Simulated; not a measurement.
# Counting the atoms in a cell of Hg₂Br₂

Kuzminite (Hg₂Br₂), tetragonal, space group I4/mmm (No. 139), a = 4.613 Å and c = 11.172 Å. Cell and atoms were relaxed with PBEsol.

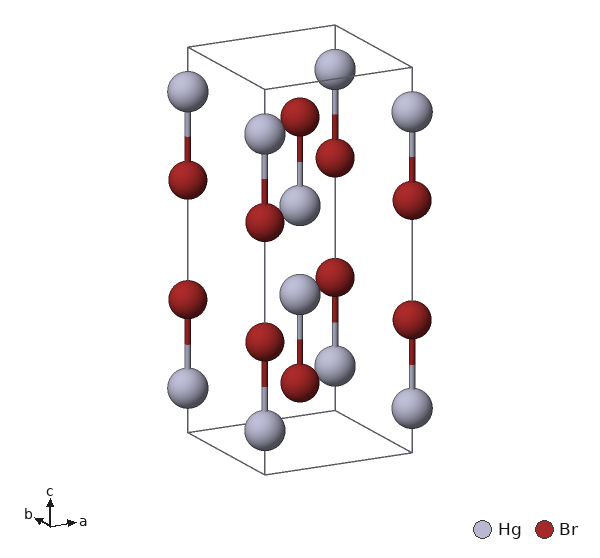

The picture shows more atoms than one cell owns: a corner is shared by eight cells, an edge by four and a face by two. That gives:

| element | place | drawn | share of each | atoms |
| --- | --- | --- | --- | --- |
| Hg | on an edge | 8 | 1/4 | 2 |
| Hg | inside | 2 | 1 | 2 |
| Br | on an edge | 8 | 1/4 | 2 |
| Br | inside | 2 | 1 | 2 |

So the cell holds 4 Hg and 4 Br, which is four formula units of Hg₂Br₂.

Its volume is 237.70 Å³ and the atoms in it weigh 1121.98 u, so the density is 1121.98 × 1.6605 / 237.70 = 7.84 g/cm³.

The run (cell relaxation, PBEsol, HgBr, 4 atoms, k-mesh 8×8×8, cutoff 420 eV) took 19 s on 8 threads of Intel Xeon at 2.70GHz, shared host.
